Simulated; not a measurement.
# Formation energy of Ba_B in BP

Ba on a B site (Ba_B) in BP (F4̄3m), in a supercell of 54 atoms. The total energies were computed with r²SCAN. Formation energies are given with chemical potentials of the pure elements. For B that is the B-rich limit. Other conditions shift all charge states alike, by an amount that depends on the compounds of Ba too. The solid line is the lowest formation energy, dotted lines continue each charge state, and the slope is the charge.

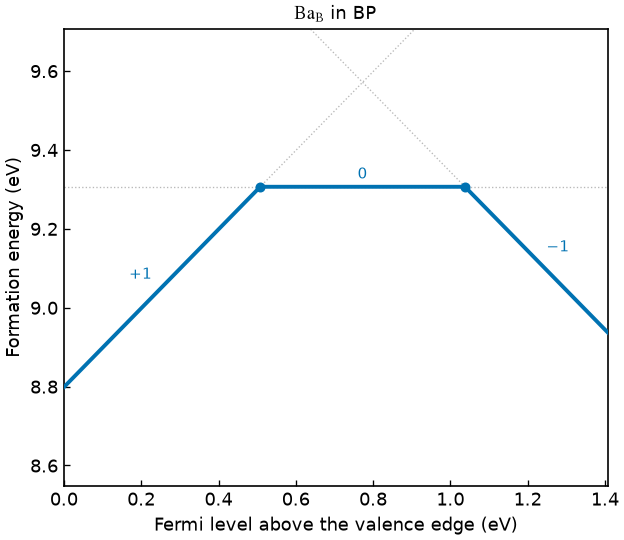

**Which charge state is the lowest with the Fermi level 1.1 eV above the valence edge, and what does the defect cost there?** −1, at 9.24 eV.

**Where is the level ε(+1/0)?** 0.51 eV above the valence edge, which is 0.90 eV below the conduction edge.

Charge states from +1 to −1 were run. The corrections for finite cell size reach 0.73 eV. The gap is 1.41 eV in r²SCAN, as a rule still less than the measured one. The chemical potential of Ba is that of the pure element; where a compound with the host's elements holds it more firmly, the true limit is lower, which raises all these energies alike and leaves the levels alone.

Wall times in the study that this comes from, which may hold more runs than are used here, all on 4 threads of Intel Xeon 6975P-C (Granite Rapids), shared host:

| run | level | formula | atoms | charge | k-mesh | cutoff | runs | wall time |
| --- | --- | --- | --- | --- | --- | --- | --- | --- |
| relaxation of atoms | r2SCAN | BaB26P27 | 54 | -1 | 2×2×2 | 500 eV | 1 | 1.8 min |
| relaxation of atoms | r2SCAN, spin-polarised | BaB26P27 | 54 | 0 | 2×2×2 | 500 eV | 1 | 7.6 min |
| relaxation of atoms | r2SCAN | BaB26P27 | 54 | +1 | 2×2×2 | 500 eV | 1 | 2 min |
| relaxation of atoms | r2SCAN, spin-polarised | BaB26P27 | 54 | +1 | 2×2×2 | 500 eV | 1 | 4.1 min |
| relaxation of atoms | r2SCAN, spin-polarised | BaB26P27 | 54 | -1 | 2×2×2 | 500 eV | 1 | 6.9 min |
| relaxation of atoms | r2SCAN | BP | 2 | 0 | 6×6×6 | 500 eV | 1 | 0.65 s |
| SCF, from a saved state | r2SCAN | BaB26P27 | 54 | -1 | 2×2×2 | 500 eV | 1 | 10 s |
| SCF, from a saved state | r2SCAN, spin-polarised | BaB26P27 | 54 | 0 | 2×2×2 | 500 eV | 4 | 36 to 53 s each |
| SCF and fields at the nuclei, from a saved state | r2SCAN, spin-polarised | BaB26P27 | 54 | 0 | 2×2×2 | 500 eV | 1 | 22 s |
| SCF, from a saved state | r2SCAN | BaB26P27 | 54 | +1 | 2×2×2 | 500 eV | 1 | 10 s |
| SCF and fields at the nuclei, from a saved state | r2SCAN, spin-polarised | BaB26P27 | 54 | +1 | 2×2×2 | 500 eV | 1 | 23 s |
| SCF and fields at the nuclei, from a saved state | r2SCAN, spin-polarised | BaB26P27 | 54 | -1 | 2×2×2 | 500 eV | 1 | 23 s |
| SCF and bands | r2SCAN | BP | 2 | 0 | 6×6×6 | 500 eV | 1 | 0.98 s |
| place-levels (post-processing) | r2SCAN | BaB26P27 | 54 | 0 | – | – | 1 | 0.39 s |

Each time is that of one step. Some steps read the files of earlier runs, which need not all be listed here.
